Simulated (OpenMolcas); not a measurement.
**HF/aug-pcseg-2 (RICD fitting) run of AsF3 (arsenic trifluoride)**

What is the energy change on altering one bond length of AsF3 (arsenic trifluoride) at HF/aug-pcseg-2 (RICD fitting)? 

The results are computed with OpenMolcas 26.06.

**What was measured.**

NIST CCCBDB quotes, for the gas: dipole moment 2.59 D.

How close the calculation comes is told below.

## Step 1: The structure to begin with

AsF3: 4 atoms, total charge 0, spin state singlet. As SMILES, `F[As](F)F`. The coordinates come from a PBE0-D4/def2-TZVP relaxation.

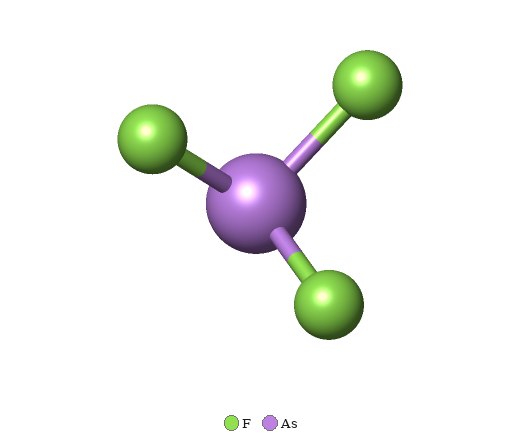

The structure, seen from a chosen angle (fluorine green, arsenic purple).

## Step 2: The energy at HF/aug-pcseg-2 (RICD fitting)

job.input reads:

```
>>> EXPORT MOLCAS_PRINT=2

&GATEWAY
 BASLIB = $CurrDir
 COORD
 4
 bohr
 F     -0.84257219     0.74755676     2.57503530
 As    -0.87295898    -0.86405837    -0.23740629
 F      2.27517356    -1.63637054    -0.21304772
 F     -0.55966129     1.75287216    -2.12458129
 BASIS = aug-pcseg-2
 GROUP = NoSym
 RICD

&SEWARD

&SCF
 PRORBITALS = 0
```

The basis set aug-pcseg-2 is read from a file made from the Basis Set Exchange's data (not shown).

The run is started by

```
export MOLCAS_MEM=1860
pymolcas job.input > job.log
```

The program printed:

```text
--- Start Module: gateway ---
[...]
--- Stop Module: gateway /rc=_RC_ALL_IS_WELL_ ---
[...]
--- Start Module: seward ---
[...]
      Basis functions          197
--- Stop Module: seward /rc=_RC_ALL_IS_WELL_ ---
[...]
--- Start Module: scf ---
[...]
       Convergence after  11 Iterations
[...]
::    Total SCF energy                              -2532.7380091782
[...]
      Total spin, S                                     0.0000000000
[...]
      Total electronic charge=   60.000000
      Total            charge=   -0.000000
[...]
      Dipole Moment (debye):
      Origin of the operator (angstrom)=   -0.1958   -0.1938   -0.0533
                   X= -1.8839E+00               Y= -1.8648E+00               Z= -5.1242E-01           Total=  2.6998E+00
      Quadrupole Moment (debye*angstrom):
[...]
--- Stop Module: scf /rc=_RC_ALL_IS_WELL_ ---
[...]
```

It took 32 s on 1 thread of Arm Neoverse V1, shared host; peak memory 0.29 GiB.

## Step 3: The distorted shape, same level

job.inp reads:

```
&GATEWAY
 BasLib=$CurrDir
 Coord
 4
 bohr
 F     -0.87390007     0.48588449     2.76373769
 As    -0.90428686    -1.12573064    -0.04870391
 F      2.24384568    -1.89804281    -0.02434534
 F     -0.55966129     1.75287216    -2.12458129
 Basis=aug-pcseg-2
 Group=NoSym
 RICD

&SEWARD

&SCF
 PrOrbitals=0
```

The basis set aug-pcseg-2 is read from a file made from the Basis Set Exchange's data (not shown).

The run is started by

```
export MOLCAS_MEM=1860
pymolcas job.inp > job.log
```

The program printed:

```text
--- Start Module: gateway ---
[...]
--- Stop Module: gateway /rc=_RC_ALL_IS_WELL_ ---
[...]
--- Start Module: seward ---
[...]
      Basis functions          197
--- Stop Module: seward /rc=_RC_ALL_IS_WELL_ ---
[...]
--- Start Module: scf ---
[...]
       Convergence after  11 Iterations
[...]
::    Total SCF energy                              -2532.7193134103
[...]
      Total spin, S                                     0.0000000000
[...]
      Total electronic charge=   60.000000
      Total            charge=   -0.000000
[...]
      Dipole Moment (debye):
      Origin of the operator (angstrom)=   -0.2100   -0.3124    0.0322
                   X= -1.9393E+00               Y= -2.7307E+00               Z=  1.6594E-01           Total=  3.3534E+00
      Quadrupole Moment (debye*angstrom):
[...]
--- Stop Module: scf /rc=_RC_ALL_IS_WELL_ ---
[...]
```

Run time: 32 s. Hardware: 1 thread of Arm Neoverse V1, shared host; peak memory 0.29 GiB.

## Step 4: Results

Level: HF/aug-pcseg-2 (RICD fitting).

```
                                                          quantity           value
                                         first shape: total energy  -2532.73801 Eh
                                        first shape: dipole moment          2.70 D
                                          first shape: HOMO energy       -13.27 eV
                                          first shape: LUMO energy         0.99 eV
                                        first shape: HOMO–LUMO gap        14.26 eV
                                     distorted shape: total energy  -2532.71931 Eh
                                    distorted shape: dipole moment          3.35 D
                                      distorted shape: HOMO energy       -13.61 eV
                                      distorted shape: LUMO energy         0.78 eV
                                    distorted shape: HOMO–LUMO gap        14.39 eV
energy change with the As2–F4 bond stretched from 1.715 to 1.887 Å        0.509 eV
```

**Reading.** With the As2–F4 bond stretched from 1.715 to 1.887 Å the energy rises by 0.51 eV (11.7 kcal/mol). The first shape isn't relaxed at this level, so the change isn't measured from a minimum. The measured dipole moment is 2.59 D (NIST CCCBDB); the computed value is 0.11 D (4 %) too high.
